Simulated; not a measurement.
**Single-point calculation of BeNi**

BeNi (Pm-3m, 2 atoms in the cell), computed with DFT, PBE, PAW with the program's default frozen-core files, scalar-relativistic, spin-polarised.

The structure derives from a Materials Project entry. It belongs to a series of runs on one base structure; here: free moments from the typed start, PAW files.

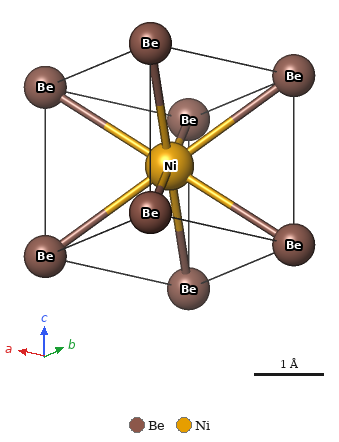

*The structure as given in the input (ball-and-stick view of the cell of the calculation, seen at an oblique angle). An atom can appear more than once, as a periodic image.*

Near neighbours in the periodic cell (some may lie outside the picture): Be has 8 Ni at 2.24 Å; Ni has 8 Be at 2.24 Å.

**Input file**
```yaml
crystal:
  lattice:
    - [2.58699959, 0.0, 0.0]
    - [0.0, 2.58699959, 0.0]
    - [0.0, 0.0, 2.58699959]
  atoms:
    - { symbol: Be, position: [0.0, 0.0, 0.0] }
    - { symbol: Ni, position: [0.5, 0.5, 0.5], spin: 1.5 }
magnetization:
  spin_polarized: true
kpoints:
  mp_grid: { grid: [12, 12, 12] }
scf:
  occupations: { method: fermi_dirac, width: 0.03 }
  lower_state_search: "off"
hamiltonian:
  xc: pbe
  pseudopotentials: { kind: paw }
output:
  forces: true
  stress: true
  eigenvalues: true
```

Machine: 2 threads of Arm Neoverse V1, 24 GiB of memory available, shared host.

Command:
```bash
dft run input.yaml --threads 2 --pin off --max-ram 5120MiB --backend cpu --events-out ev --progress --plain --runs-dir out
```

**Log**
```
Engine: dft, aarch64-unknown-linux-gnu
Pseudopotentials: kind: paw
Pseudopotential: Be, paw, valence charge 2, recommended cutoff 420 eV (normal), Be.paw
Pseudopotential: Ni, paw, valence charge 18, recommended cutoff 420 eV (normal), Ni.paw
Functional definition: PBE
  parameter kappa = 0.804
  parameter beta = 0.06672455060314922
  exchange = pbe_x(kappa = kappa, mu = beta*pi^2/3)
  correlation = pbe_c(beta = beta)
Crystal: 2 atoms, lattice volume = 17.314 Å³
Basis set: ecut = 420 eV, 341 PW (Γ), exchange–correlation on 36×36×36 points (8 copies of the dense FFT grid, shifted against one another)
Bands: 15, of which v1, the nominal top of the filled ones, is band 10 counted from 1 (9 counted from 0)
Symmetry: 48 space group operations
Space group: Pm-3m (ITA 221), of the structure as read, at distance tolerance 2.6e-5 Å
Magnetic group: BNS 221.92 (UNI 1594), of the structure as read, at distance tolerance 2.6e-5 Å
k-points: 84 of 1728
Non-local potential: Be, projectors of the file, l = 0: 2, l = 1: 2, l = 2: 1
Non-local potential: Ni, projectors of the file, l = 0: 3, l = 1: 2, l = 2: 3, l = 3: 1
PAW form: soft (Blöchl's): semilocal exchange-correlation on the pseudo side does not see the compensation charge
PAW one-centre angular grid: Be, 110 points (default); XC on 64 Gauss nodes
PAW one-centre angular grid: Ni, 590 points (default); XC on 64 Gauss nodes
Initial density: superposition of atomic densities (chi_scale 0.1, normalization cell)
Starting moments: Σ|m| = 1.5 μB on 1 of 2 sites
Initial wavefunctions: pseudopotential atomic-orbital guess
Functional: x = pbe(κ = 0.804, μ = 0.2195149727645171), c = pbe(β = 0.06672455060314922)
iter 1 solved again at ethr=1.57e-4 eV; its pass at ethr=3.10e-3 eV (dr2=3.13e-2 eV) is discarded
SCF iter   1: F=—  HF=-5933.102914 eV  |F-HF|=—  |Δ(HF+E_count)|=         —  Δρ=1.10e-1 (↑1.10e-1 ↓1.00e-1)  dr2=3.21e-2  dr2_m=1.73e0  M=0.383 μB ∫|m|=0.535 μB  β_m=0.30  ethr=1.57e-4  ⟨swp⟩=1.0  Hψ=16228  notcnv=0
preconditioner: auto → none  [metal: Δε(μ)=0.016 eV  Ē_g=12.250 eV  σ=0.030 eV  W_gap=0.13  n_scr=6 (ndim 8)  ℏωp=30.9 eV  f_vac=0.000  D(μ)=1.09/eV (n_scr^D=6)  sad-step TF]
SCF iter   2: F=—  HF=-5933.213015 eV  |F-HF|=—  |Δ(HF+E_count)|=   1.10e-1  Δρ=9.38e-2 (↑7.83e-2 ↓9.38e-2)  dr2=2.66e-2  dr2_m=1.17e0  M=0.296 μB ∫|m|=0.435 μB  β_m=0.30  ethr=1.57e-4  ⟨swp⟩=2.5  Hψ=4129  notcnv=0
SCF iter   3: F=—  HF=-5933.288437 eV  |F-HF|=—  |Δ(HF+E_count)|=   7.54e-2  Δρ=7.09e-2 (↑6.33e-2 ↓7.09e-2)  dr2=8.13e-3  dr2_m=7.08e-1  M=0.261 μB ∫|m|=0.374 μB  β_m=0.30  ethr=1.33e-4  ⟨swp⟩=2.2  Hψ=4114  notcnv=0  defer=35
SCF iter   4: F=—  HF=-5933.332619 eV  |F-HF|=—  |Δ(HF+E_count)|=   4.42e-2  Δρ=5.28e-2 (↑5.28e-2 ↓5.19e-2)  dr2=7.05e-5  dr2_m=4.35e-1  M=0.233 μB ∫|m|=0.325 μB  β_m=0.30  ethr=4.06e-5  ⟨swp⟩=2.3  Hψ=4968  notcnv=0  defer=61
SCF iter   5: F=—  HF=-5933.359886 eV  |F-HF|=—  |Δ(HF+E_count)|=   2.73e-2  Δρ=4.33e-2 (↑4.03e-2 ↓4.33e-2)  dr2=1.21e-3  dr2_m=2.77e-1  M=0.205 μB ∫|m|=0.281 μB  β_m=0.30  ethr=3.52e-7  ⟨swp⟩=2.4  Hψ=4508  notcnv=0  defer=61
SCF iter   6: F=—  HF=-5933.376584 eV  |F-HF|=—  |Δ(HF+E_count)|=   1.67e-2  Δρ=3.35e-2 (↑3.22e-2 ↓3.35e-2)  dr2=2.22e-4  dr2_m=1.71e-1  M=0.187 μB ∫|m|=0.250 μB  β_m=0.30  ethr=3.52e-7  ⟨swp⟩=2.0  Hψ=4754  notcnv=0  defer=61
SCF iter   7: F=—  HF=-5933.386706 eV  |F-HF|=—  |Δ(HF+E_count)|=   1.01e-2  Δρ=2.68e-2 (↑2.68e-2 ↓2.49e-2)  dr2=4.15e-4  dr2_m=1.06e-1  M=0.173 μB ∫|m|=0.225 μB  β_m=0.30  ethr=3.52e-7  ⟨swp⟩=2.0  Hψ=4563  notcnv=0  defer=63
SCF iter   8: F=—  HF=-5933.392970 eV  |F-HF|=—  |Δ(HF+E_count)|=   6.26e-3  Δρ=2.09e-2 (↑2.09e-2 ↓2.06e-2)  dr2=1.42e-5  dr2_m=6.82e-2  M=0.160 μB ∫|m|=0.202 μB  β_m=0.30  ethr=3.52e-7  ⟨swp⟩=2.0  Hψ=4438  notcnv=0  defer=63
Mixer restart at iter 8: flushing history
spin-set hold released at iteration 8 (site moments contracting): the magnetisation degrees of freedom join the quasi-Newton model from the next iteration; the mixer history was flushed
SCF iter   9: F=—  HF=-5933.397004 eV  |F-HF|=—  |Δ(HF+E_count)|=   4.03e-3  Δρ=1.70e-2 (↑1.68e-2 ↓1.70e-2)  dr2=6.02e-6  dr2_m=4.52e-2  M=0.147 μB ∫|m|=0.181 μB  β_m=0.50  ethr=7.09e-8  ⟨swp⟩=2.0  Hψ=4327  notcnv=0  defer=63
SCF iter  10: F=—  HF=-5933.405754 eV  |F-HF|=—  |Δ(HF+E_count)|=   8.75e-3  Δρ=9.05e-3 (↑9.05e-3 ↓2.13e-3)  dr2=5.63e-3  dr2_m=4.85e-3  M=0.092 μB ∫|m|=0.105 μB  β_m=0.42  ethr=3.01e-8  ⟨swp⟩=2.8  Hψ=5703  notcnv=0  defer=71
SCF iter  11: F=—  HF=-5933.405908 eV  |F-HF|=—  |Δ(HF+E_count)|=   1.54e-4  Δρ=2.42e-3 (↑1.60e-3 ↓2.42e-3)  dr2=8.98e-5  dr2_m=6.36e-4  M=0.069 μB ∫|m|=0.075 μB  β_m=0.71  ethr=3.01e-8  ⟨swp⟩=3.0  Hψ=6215  notcnv=0  defer=77
SCF iter  12: F=—  HF=-5933.406299 eV  |F-HF|=—  |Δ(HF+E_count)|=   3.91e-4  Δρ=1.26e-3 (↑8.48e-4 ↓1.26e-3)  dr2=2.39e-5  dr2_m=1.74e-4  M=0.054 μB ∫|m|=0.057 μB  β_m=0.86  ethr=3.01e-8  ⟨swp⟩=2.2  Hψ=4426  notcnv=0  defer=74
SCF iter  13: F=—  HF=-5933.406527 eV  |F-HF|=—  |Δ(HF+E_count)|=   2.29e-4  Δρ=5.35e-4 (↑5.35e-4 ↓4.24e-4)  dr2=1.45e-6  dr2_m=3.64e-5  M=0.032 μB ∫|m|=0.033 μB  β_m=0.93  ethr=3.01e-8  ⟨swp⟩=2.3  Hψ=4264  notcnv=0  defer=74
SCF iter  14: F=—  HF=-5933.406575 eV  |F-HF|=—  |Δ(HF+E_count)|=   4.78e-5  Δρ=2.38e-4 (↑1.98e-4 ↓2.38e-4)  dr2=1.58e-7  dr2_m=7.56e-6  M=0.016 μB ∫|m|=0.016 μB  β_m=0.96  ethr=7.26e-9  ⟨swp⟩=2.4  Hψ=4245  notcnv=0  defer=74
SCF iter  15: F=—  HF=-5933.406586 eV  |F-HF|=—  |Δ(HF+E_count)|=   1.12e-5  Δρ=9.61e-5 (↑9.61e-5 ↓6.88e-5)  dr2=7.86e-8  dr2_m=1.07e-6  M=0.006 μB ∫|m|=0.006 μB  β_m=0.98  ethr=5.00e-10  ⟨swp⟩=7.6  Hψ=12815  notcnv=0
iter 16 did not close the SCF: its close was put off for a magnetic moment that had not settled (scf_convergence_deferred on its scf_iter line)
SCF iter  16: F=-5933.406588 eV  HF=-5933.406588 eV  |F-HF|=3.02e-8  |Δ(HF+E_count)|=   1.75e-6  Δρ=3.45e-5 (↑1.49e-5 ↓3.45e-5)  dr2=4.15e-8  dr2_m=9.34e-8  M=0.002 μB ∫|m|=0.002 μB  β_m=0.93  ethr=3.93e-10  ⟨swp⟩=5.2  Hψ=11369  notcnv=0
iter 17 did not close the SCF: its close was put off for a magnetic moment that had not settled (scf_convergence_deferred on its scf_iter line)
SCF iter  17: F=-5933.406588 eV  HF=-5933.406588 eV  |F-HF|=1.07e-9  |Δ(HF+E_count)|=   1.45e-7  Δρ=6.15e-6 (↑6.01e-6 ↓6.15e-6)  dr2=1.22e-11  dr2_m=5.85e-9  M=0.000 μB ∫|m|=0.000 μB  β_m=0.97  ethr=2.08e-10  ⟨swp⟩=2.6  Hψ=9314  notcnv=0
iter 18 did not close the SCF: its close was put off for a magnetic moment that had not settled (scf_convergence_deferred on its scf_iter line)
SCF iter  18: F=-5933.406588 eV  HF=-5933.406588 eV  |F-HF|=9.09e-12  |Δ(HF+E_count)|=   9.90e-9  Δρ=9.44e-7 (↑9.44e-7 ↓7.09e-7)  dr2=1.08e-11  dr2_m=1.08e-10  M=0.000 μB ∫|m|=0.000 μB  β_m=0.97  ethr=1.00e-12  ⟨swp⟩=1.2  Hψ=8569  notcnv=0
SCF iter  19: F=-5933.406588 eV  HF=-5933.406588 eV  |F-HF|=1.55e-11  |Δ(HF+E_count)|=  1.54e-10  Δρ=2.28e-7 (↑1.85e-7 ↓2.28e-7)  dr2=2.08e-11  dr2_m=4.66e-13  M=-0.000 μB ∫|m|=0.000 μB  ethr=1.00e-12  ⟨swp⟩=1.0  Hψ=7076  notcnv=0
WARN: the starting moments were not kept: the SCF closed with an absolute magnetisation of 2.1e-6 μB, where they sum to 1.5 μB in size (1 site). That is at most 0.1 of that sum. Measured as dr2_m measures the in/out step, that magnetisation stands 7.1e-12 eV from none, at or under the dr2_threshold of 1.0e-7 eV: it is no larger than a step whose dr2_m would equal this threshold. The system may hold no moment; this SCF shows only that its start led to no more than that. To try another start: raise the starting moments (crystal.atoms[].spin, magnetization.per_species, magnetization.initial_magnetization, or on a non-collinear deck that types none of these the spinor_matrix: blocks that start its atoms; where the total moment is fixed, keep their sum and leave initial_magnetization as it is; typed ones take the place of any that the run laid by itself, positive ones on a crystal's lanthanoids without a Hubbard term where scf.initial_density.shell_occupations: [] is typed) or, if the notice of its spin-set hold's release reads "site moments contracting" or "site moments show no strong build", lengthen the hold (scf.mixing.spin_hold: { on: { confirm: 4 } }). Each may lead to a state that holds a moment. A second SCF, from the converged charge density, with the starting moments and any scf.initial_density.shell_occupations laid on it anew, would have followed, and was not run: the deck does not ask for one (magnetization.retry_lost_moments is false, the default). To let it run, set magnetization.retry_lost_moments: true and run the deck again, where that key's refused combinations let it; where memory then withholds it, that run's warning says so.
SCF 1 converged in 19 iterations: F = -5933.406588 eV  dr2 = 2.08e-11
  greatest PAW one-centre occupation: 1.000 electrons in one spin orbital (limit 2), on the Ni atom at site 1 (counted from 0), in its partial waves of l = 1
```

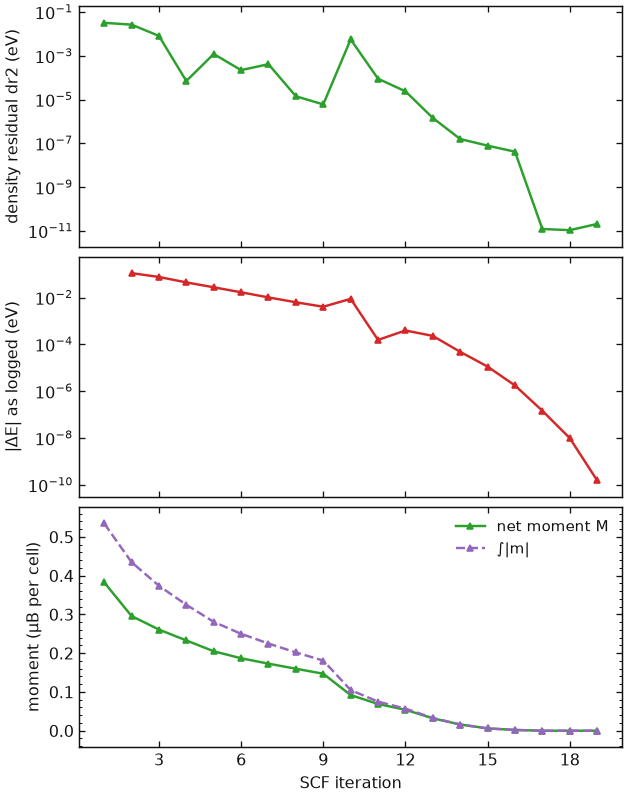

*Convergence of the self-consistent field: density residual dr2, size of the energy change and magnetic moment against the SCF iteration.*

The residual falls unevenly and jumps up by a factor of two or more 2 times on the way down. The net moment goes from 0.4 to 0.0 μB per cell, and ∫|m| falls to zero.

```
SCF converged after 19 iterations
Magnetization: -0.0000 μB (10.0000 up, 10.0000 down)
Absolute magnetization: 0.0000 μB (∫|ρ↑−ρ↓|, with the PAW one-centre terms)
Spin contamination: 0.0000 ħ² per cell (⟨S²⟩ above its minimum at these occupations)
Per-site moments (μB) at R_I (Å): [(-2.940486779019649e-7, 0.9241680378644701), (-1.5911324197676758e-6, 0.9241680378644701)]
Free energy (F): -5933.406588 eV
Harris-Foulkes:  -5933.406588 eV  (|F-HF|=1.55e-11)
Internal energy: -5933.402138 eV  (E = F + TS)
E sigma→0 (E₀):  -5933.404363 eV
Entropy (-TS):   -0.004450 eV (-2.225 meV/atom)
Fermi energy:    15.295824 eV
--- Per-component energies (eV) ---
  E_band       = -323.741892
  E_kinetic    = 306.223297
  E_local      = -4054.666717  (includes V_loc(G=0)·N_el)
  E_nonlocal   = 638.490659
  E_hartree    = 1722.202261
  E_xc         = -106.071946
  E_vxc        = -132.169051  (∫ρ·V_xc dr)
  E_paw        = -1688.860809  (= ΣΔE_a)
  E_vpaw       = -526.024808  (= ΣTr[D̂ρ^β])
  E_aug_tail   = 0.000583  (compensation charges beyond the density's cutoff)
  E_ewald      = -2750.719468
  E_smearing   = -0.004450  (= −TS)
  E_closure    = -0.000000  (closes the sum)
  Σ components = -5933.406588   (vs F -5933.406588, Δ=0.00e0)
--- Forces (eV/Å), atoms counted from 1 ---
  atom   1  Be    -0.00000000    -0.00000000    -0.00000000
  atom   2  Ni     0.00000000    -0.00000000    -0.00000000
  max |Σ_I F_I| component: 6.08e-29 eV/Å
--- Stress (GPa, compression-positive) ---
        5.348515       0.000000       0.000000
       -0.000000       5.348515       0.000000
        0.000000       0.000000       5.348515
  P = ⅓ Tr σ = 5.3485 GPa (53.485 kbar)
--- Band table (eV; the first three rows and the last of 168) ---
  k-point 0 ↑: bands = ["-88.3118", "-48.6698", "-48.6698", "-48.6698", "4.7865", "11.6510", "11.6510", "13.9724", "13.9724", "13.9724", "22.2613", "22.2613", "22.2613", "29.5782", "29.5782"]
  k-point 1 ↑: bands = ["-88.3113", "-48.6751", "-48.6693", "-48.6693", "4.9281", "11.6654", "11.6790", "13.8880", "13.8880", "13.9782", "21.4137", "22.4854", "22.4854", "29.6098", "30.5028"]
  k-point 2 ↑: bands = ["-88.3101", "-48.6896", "-48.6681", "-48.6681", "5.3456", "11.6840", "11.7563", "13.6705", "13.6705", "13.9939", "19.6741", "23.1211", "23.1211", "29.7040", "32.3013"]
  k-point 83 ↓: bands = ["-88.2916", "-48.7327", "-48.7327", "-48.7327", "10.5856", "10.5856", "10.5856", "14.6169", "14.6169", "21.0189", "21.0189", "21.0189", "21.4221", "21.4221", "21.4221"]
```

**Key numbers**

```json
{"quantity": "outcome", "value": "converged"}
{"quantity": "space group (tolerance 0.01 Å)", "value": "Pm-3m (221)"}
{"quantity": "electrons treated", "value": "20"}
{"quantity": "free energy", "value": "−5933.4066 eV"}
{"quantity": "Fermi energy", "value": "15.296 eV"}
{"quantity": "net moment of the cell", "value": "0.00 μB"}
{"quantity": "integrated absolute moment", "value": "0.00 μB"}
{"quantity": "pressure", "value": "5.35 GPa"}
{"quantity": "largest force (length of the vector)", "value": "under 0.001 eV/Å"}
{"quantity": "wall time", "value": "4.2 s (CPU time 7.3 s)"}
{"quantity": "peak memory", "value": "0.29 GiB"}
```

The program warns: some starting moments were not kept. The cell is under a pressure of 5.3 GPa at this level, so it is not at its equilibrium volume.
